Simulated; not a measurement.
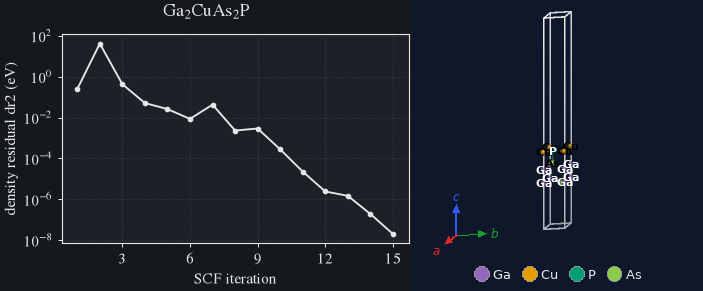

Beside the plot: the structure.

The plot shows the SCF iterations of a calculation: density residual dr2. The starting density is a sum of atomic densities corrected by a trained network.

Ga2CuAs2P (6 atoms in the cell), run with an electronic-structure code.

```
crystal:
  lattice:
    - [3.9565063431, -1.466e-07, 0.0]
    - [-1.9782530446, 3.4264350767, 0.0]
    - [0.0, 0.0, 40.31915108]
  atoms:
    - { symbol: Ga, position: [0.0, 0.0, 0.218224713] }
    - { symbol: Ga, position: [0.0, 0.0, 0.2804680835] }
    - { symbol: Cu, position: [0.0, 0.0, 0.363986301] }
    - { symbol: P, position: [0.6666666667, 0.3333333333, 0.3614746247] }
    - { symbol: As, position: [0.3333333333, 0.6666666667, 0.2003047598] }
    - { symbol: As, position: [0.6666666667, 0.3333333333, 0.3042380237] }
  periodic: [true, true, false]
basis:
  ecutwfc: 420
kpoints:
  mp_grid: { grid: [12, 12, 1] }
hamiltonian:
  xc: pbe
  dispersion: d3bj
scf:
  occupations: { method: gaussian, width: 0.1 }
  mixing: { preconditioner: none }
  algorithm: density_mixing
output:
  forces: true
  eigenvalues: true
  stress: true
```

Run as:
```bash
dft run input.yaml --threads 1 --pin off --max-ram 2560MiB --backend cpu --events-out ev --progress --plain --runs-dir out
```

Q: Was self-consistency reached?

A: It converged, after 15 iterations. The residual falls unevenly and jumps up by a factor of two or more twice on the way down, most sharply at step 2 (by a factor of about 200).

Q: What is the residual at the start and at the end?

A: It starts near 0.2 and ends near 2 × 10⁻⁸ eV.

The run behind this (6 atoms in its input) took 1.8 min (wall time) on one thread of Arm Neoverse N1, with a peak memory of 0.8 GiB. The host was shared, and the program was a development build.
